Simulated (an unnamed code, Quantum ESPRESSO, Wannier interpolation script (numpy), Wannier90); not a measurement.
# FeNi3: Hall conductivities by two programs, part 2 of 2

The same cell of FeNi3 goes through two programs. Which numbers are robust?

unnamed code, and Quantum ESPRESSO with Wannier90; PBE, plane waves, spinors with spin–orbit coupling; Wannier interpolation.

So far, Hall vector (S/cm): step 4 (sums over the zone) 162.

**8. Wannier90**

Level of this step: PBE plane-wave DFT on spinors with spin-orbit coupling, PseudoDojo norm-conserving fully relativistic potentials; Wannier functions (Wannier90).

Wannier90 first disentangles the subspace, then fixes the gauge.

The input, w.win:

```
num_wann = 72
num_bands = 146
exclude_bands = 1-32
dis_win_max = 72.49
dis_froz_max = 21.6
dis_num_iter = 200
dis_conv_tol = 1e-7
dis_mix_ratio = 0.8
num_iter = 200
conv_tol = 1e-6
conv_window = 4
num_print_cycles = 50
guiding_centres = true
spinors = true
spn_formatted = true
write_u_matrices = true
begin projections
f=0.000000,0.000000,0.000000:s;p;d
f=0.000000,0.500000,0.500000:s;p;d
f=0.500000,0.000000,0.500000:s;p;d
f=0.500000,0.500000,0.000000:s;p;d
end projections
begin unit_cell_cart
ang
 3.54500000 0.00000000 0.00000000
 0.00000000 3.54500000 0.00000000
 0.00000000 0.00000000 3.54500000
end unit_cell_cart
begin atoms_frac
Fe 0.00000000 0.00000000 0.00000000
Ni 0.00000000 0.50000000 0.50000000
Ni 0.50000000 0.00000000 0.50000000
Ni 0.50000000 0.50000000 0.00000000
end atoms_frac
mp_grid = 4 4 4
begin kpoints
 0.0000000000 0.0000000000 0.0000000000
 0.0000000000 0.0000000000 0.2500000000
 0.0000000000 0.0000000000 0.5000000000
 ... (the rest of the uniform mesh)
end kpoints
```

On the command line:

```
> OMP_NUM_THREADS=1 mpirun -n 8 wannier90.x w > wannier90.out
```

The log of the run:

```text
[excerpt: banners, tables of k-points and intermediate centres left out]
                                    SYSTEM
                                    ------
                              Lattice Vectors (Ang)
                    a_1     3.545000   0.000000   0.000000
                    a_2     0.000000   3.545000   0.000000
                    a_3     0.000000   0.000000   3.545000
                   Unit Cell Volume:      44.55010  (Ang^3)
                        Reciprocal-Space Vectors (Ang^-1)
                    b_1     1.772408   0.000000   0.000000
[...]
 All done: wannier90 exiting
```

Numbers from this step:

```yaml
gauge_invariant_spread: 36.21 Å²
diagonal_spread: 0.001625 Å²
off_diagonal_spread: 10.13 Å²
total_spread: 46.34 Å²
```

Interpolated by postw90 (geninterp) along a path through the zone, the model misses the run's bands near the Fermi energy by 11 meV r.m.s. (101 meV at most).

**9. Berry-phase sums**

The same sums are made on Wannier90's model.

A script takes Wannier90's subspace and gauge as they are, with no iterations of its own, and reads the exact spin matrices. Pairs of states closer than 0.02 eV are damped in the spin and orbital sums (the key broadening serves the optics alone). Meshes are rounded to multiples of the Wannier mesh, and the results are averaged over the point group, which imposes its zeros and equalities. Vectors are given as (σ_yz, σ_zx, σ_xy). The axis is that of the majority spin, which the programs print as a positive magnetization (up less down electrons); the magnetic moment of electrons points against their spin, so papers that count along it give the other sign.

The input, berry.in:

```
seed = w
model = wannier90
reduce_mesh = true
fermi_energy = 18.60232
temperature = 300
threads = 8
electrons = 38
moments = 1.725 1.725 1.725  0.409 0.409 0.409  0.409 0.409 0.409  0.409 0.409 0.409
meshes = 24 24 24  48 48 48  72 72 72
outer_window = 9.24 72.49
frozen_window = 9.24 21.6
broadening = 0.1
plane = -0.0 -0.5 -0.5  0 1 0  0 0 1
plane_points = 61
node_window = 0.2
node_mesh = 10
```

On the command line:

```
> python berry.py berry.in
```

The log of the run:

```text
Wannier interpolation of Berry-phase quantities

 bands 146, functions 72, k-points 64 (4 4 4), neighbours 6
 states in the outer window: 136 to 144; frozen: 44 to 48
 subspace: Omega_I = 36.2069 A^2 [...]; least singular value of the projections 2.76e-01; [...]; share on the trial orbitals 0.9763
 total spread 46.3388 A^2
   n      centre (A)                     spread (A^2)
   1   -0.0366   -0.1142   -0.5649     0.7721
   2   -0.0625    0.5953    0.0454     0.7761
   3   -0.0186   -0.0921    0.5669     0.7675
   4   -0.0061    0.0296    0.5285     0.7566
   5   -0.5517    0.0249    0.0111     0.7581
   6   -0.4510    0.0060    0.0084     0.7247
[...]
sums are averaged over 12 operations of the point group (6 with time reversal)
 Fermi level of the model for 38 electrons at 300 K: 18.6110 eV (+9 meV from the typed one)
 model ready after 40 s

 anomalous Hall conductivity at the Fermi level (S/cm)
   mesh            T = 0: yz          zx          xy    |  T: yz          zx          xy       seconds   points summed
   24   24   24         12.4        12.4        12.4  |        22.6        22.6        22.6      53.4     13824
   48   48   48       -187.9      -187.9      -187.9  |       159.6       159.6       159.6      48.2     12096
   72   72   72        126.5       126.5       126.5  |        60.2        60.2        60.2     145.4     37120
 mesh 24 24 24: spin Hall z:xy x:yz y:zx    1031.0    1031.0    1031.0; orbital    1156.3    1156.3    1156.3; Nernst  -0.526  -0.526  -0.526
 mesh 48 48 48: spin Hall z:xy x:yz y:zx    1137.0    1137.0    1137.0; orbital    1162.5    1162.5    1162.5; Nernst   0.651   0.651   0.651
 mesh 72 72 72: spin Hall z:xy x:yz y:zx    1119.0    1119.0    1119.0; orbital    1164.4    1164.4    1164.4; Nernst  -0.814  -0.814  -0.814
 largest part removed by the averaging on the shifted mesh 24 24 24 (noise of model and mesh): ahc 9, shc 185, ohc 15

 at the Fermi level, T = 300 K: states below 38.000, density of states 3.400 /eV a cell
 anomalous Nernst conductivity yz zx xy (A/(m K)):    -0.814    -0.814    -0.814
 plasma energies xx yy zz (eV):    5.714    5.714    5.714
 spin moment of the model (muB):    2.857    2.857    2.857
 orbital moment about the atoms (muB):   0.1165   0.1165   0.1165
 spin Hall conductivity ((hbar/e) S/cm); rows current, columns field
   x         0.0     -438.4      438.4
           498.8      -10.8     1119.0
          -498.8    -1119.0       10.8
   y        10.8     -498.8    -1119.0
           438.4        0.0     -438.4
          1119.0      498.8      -10.8
   z       -10.8     1119.0      498.8
         -1119.0       10.8     -498.8
          -438.4      438.4        0.0
 orbital (atom-centred) Hall conductivity ((hbar/e) S/cm); rows current, columns field
   x         0.0        4.4       -4.4
            27.2      -20.0     1164.4
           -27.2    -1164.4       20.0
   y        20.0      -27.2    -1164.4
            -4.4        0.0        4.4
          1164.4       27.2      -20.0
   z       -20.0     1164.4       27.2
         -1164.4       20.0      -27.2
             4.4       -4.4        0.0
[...]
curvature map on 61 x 61 points: largest |Omega| x y z (A^2)      146.7      964.0      770.3

 touching points of neighbouring bands within 0.2 eV: 18 found (68 s; the search isn't exhaustive)
    k (fractional)              lower band  E-EF (eV)  Chern number
  -0.4879  -0.4878  -0.4876       41       0.089       +1
   0.1114   0.0112   0.0136       35      -0.033       -1
   0.0106   0.1112   0.0143       35      -0.032       -1
   0.0123   0.0102   0.1113       35      -0.031       -1
   0.0774  -0.0221   0.0753       35      -0.004 line or unresolved
   0.0752   0.0771  -0.0319       35      -0.016 line or unresolved
  -0.0304   0.0763   0.0744       35      -0.008 line or unresolved
  -0.4786  -0.4787   0.4146       38      -0.123 line or unresolved
   0.4997  -0.2779  -0.4402       38      -0.085 line or unresolved
  -0.5000   0.4407  -0.2691       38      -0.067 line or unresolved
  -0.2210  -0.4173   0.4998       38      -0.134 line or unresolved
   0.1805  -0.4999  -0.4003       38      -0.180 line or unresolved
  -0.4386   0.2653  -0.5000       38      -0.073 line or unresolved
   0.4417  -0.4457   0.4433       38       0.063 line or unresolved
  -0.4242  -0.5000  -0.0213       38       0.075 line or unresolved
   0.4578  -0.4592   0.4045       38       0.043       +1
   0.4208   0.4999  -0.2053       38      -0.090 line or unresolved
  -0.4998  -0.2249   0.4203       38      -0.120 line or unresolved

 done after 397 s
```

Elapsed: 6.6 min, on 8 threads; peak memory 1 GiB.

The model follows the run's bands within 1.5 eV of the Fermi energy to 11 meV r.m.s. and 101 meV at worst, inside the 50 and 400 meV that were set as limits.

On the meshes from coarse to fine the Hall conductivity along the spin axis at 300 K reads 39, 277 and 104 S/cm. The last step changes it by about 165 %, so the sum is not converged.

**10. The two chains compared**

Potentials: norm-conserving in the unnamed code, norm-conserving in Quantum ESPRESSO (the same PseudoDojo files). Cutoffs 1070 and 1129.3 eV, self-consistent meshes 6×6×6 and 6×6×6, smearing 0.05 and 0.05 eV.

```csv
quantity,unnamed code,Quantum ESPRESSO
Hall conductivity along the spin axis (S/cm),280,104
"miss along the path near the Fermi energy, r.m.s. (eV)",0.006252,0.0112
```

The runs together, line yz. The anomalous Hall conductivity, yz by shift of the Fermi energy, zero at the neutral filling:

```csv
shift of the Fermi energy (eV),unnamed code (S/cm),Quantum ESPRESSO (S/cm)
-1.4,-178,-219
-1.2,-504,-497
-1.0,-1746,-1674
-0.8,-373,-498
-0.6,-388,-356
-0.4,-234,-188
-0.2,-80.1,-79.3
0.0,162,60.2
0.2,117,75.6
0.4,-477,-468
0.6,-66.4,3.00
0.8,4168,412
1.0,112,-131
1.2,377,205
1.4,215,159
```

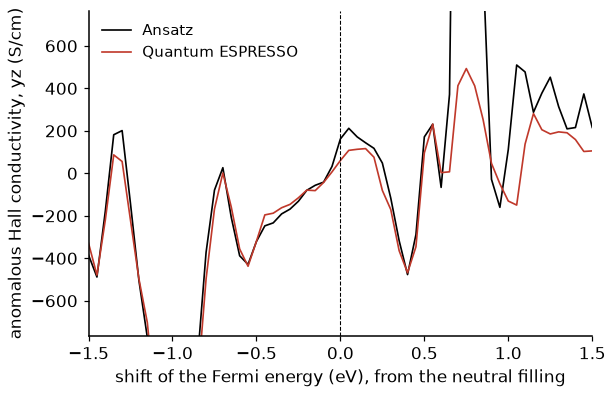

Anomalous Hall conductivity, yz against shift of the Fermi energy.

**11. What came out**

| Quantity | Value |
| --- | --- |
| Hall conductivity along the spin axis, the unnamed code | 280 S/cm |
| Hall conductivity along the spin axis, Quantum ESPRESSO | 104 S/cm |

The Hall conductivities, 280 and 104, differ by 63 % of the larger, which lies inside the last mesh step of the sums (330), so no difference between the programs is shown. In doubt for the unnamed code: the Hall value (not converged in the mesh). A shift of the Fermi energy by ±0.1 eV moves the largest component of the unnamed-code model between -41.7 and 212 S/cm, so doping, disorder or another functional can change it much. Narrow spikes in the scan can be artefacts of the mesh. In doubt for Quantum ESPRESSO: the Hall value (not converged in the mesh). Over the scan the two curves (yz) lie furthest apart at a shift of 0.75 eV (8639 against 493), which is 94 % of the larger curve's peak. Both models are summed by one script on like meshes, so this tests the states and the Wannier functions, not the sum. The spin operators differ too: projected for the unnamed code, exact for Quantum ESPRESSO. The self-consistent runs give net moments of 4.94 and 4.94 μB a cell. No headline spin Hall value is taken, since the listed components don't have their spin along these moments. Only the intrinsic part is computed; wherever there are carriers, scattering adds side-jump and skew parts of either sign. The typed magnetic state was kept; it was not shown to be the lowest, and a real sample may order otherwise.

[Logs and program files are shortened in this print: banners, set-up blocks, solver, clock and traceback lines can be left out without a mark of their own.]

[Logs are printed without paths, hosts, clocks, repeated set-up lines and the standing remarks that a program may print on its own settings, such as how far it seeks lower states.]

[Hosts, paths, dates, database ids (printed as entryN), source tags and the programs' standing remarks are cut or masked in the printed files.]

[Where a cell is said to come from a database of computed structures, the database is the Materials Project.]

[Lattice constants of own cells that a recipe calls measured were typed without a cited source.]

[This study's Quantum ESPRESSO runs used version 7.5.]
